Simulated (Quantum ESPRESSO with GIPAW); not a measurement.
# ⁸⁹Y powder pattern of YScO₃ at rest

YScO₃ in the hexagonal space group P6₃/mmc. Shieldings were computed by the GIPAW method with PBEsol in Quantum ESPRESSO, after the atoms had been relaxed in the given cell. The plot shows what the Y site would give in a powder that doesn't spin, from the shielding tensor alone; couplings to other nuclei are left out, and 3.2 ppm of broadening is added. No reference line is used, so all values count from the isotropic shift.

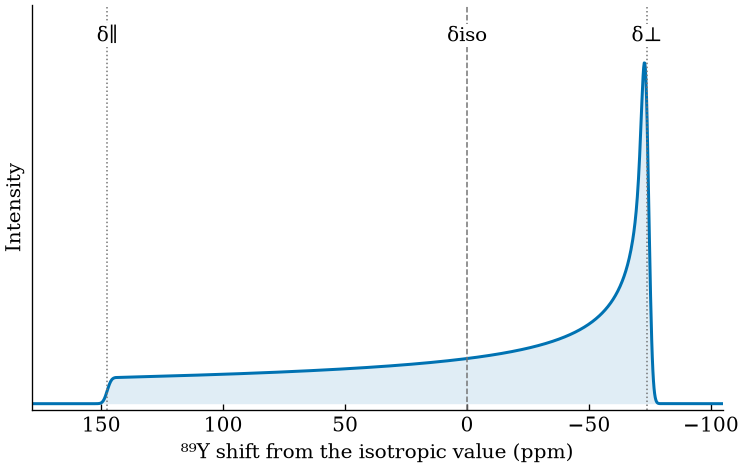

Each Y atom has six O at 2.31 Å. Two of the three principal shifts coincide, so the pattern has one high edge at δ⊥ = −73.8 ppm, where the field lies across the unique axis, and runs out at δ∥ = 147.6 ppm, where it lies along it. Far more crystallites have the axis across the field than along it, which is why the edge at δ⊥ is the high one. The span is 221.4 ppm. Fast spinning at the magic angle would gather all this into one line at zero, the mean of the three. NMR of YScO₃ has been measured on another structure (Pnma).

Measured cost of this study's runs, whether or not they are used above (PBEsol, YScO3, 10 atoms, k-mesh 7×7×2, cutoff 60 Ry), all on 4 MPI ranks of Intel Xeon Platinum 8488C (Sapphire Rapids), shared host:

| program | run | wall time |
| --- | --- | --- |
| Quantum ESPRESSO's pw.x | SCF | 3.2 min |
| Quantum ESPRESSO's gipaw.x | NMR shieldings | 17 min |

Each time is that of one step. Some steps read the files of earlier runs, which need not all be listed here.

[This study's Quantum ESPRESSO runs used a patched development version (8.0dev).]
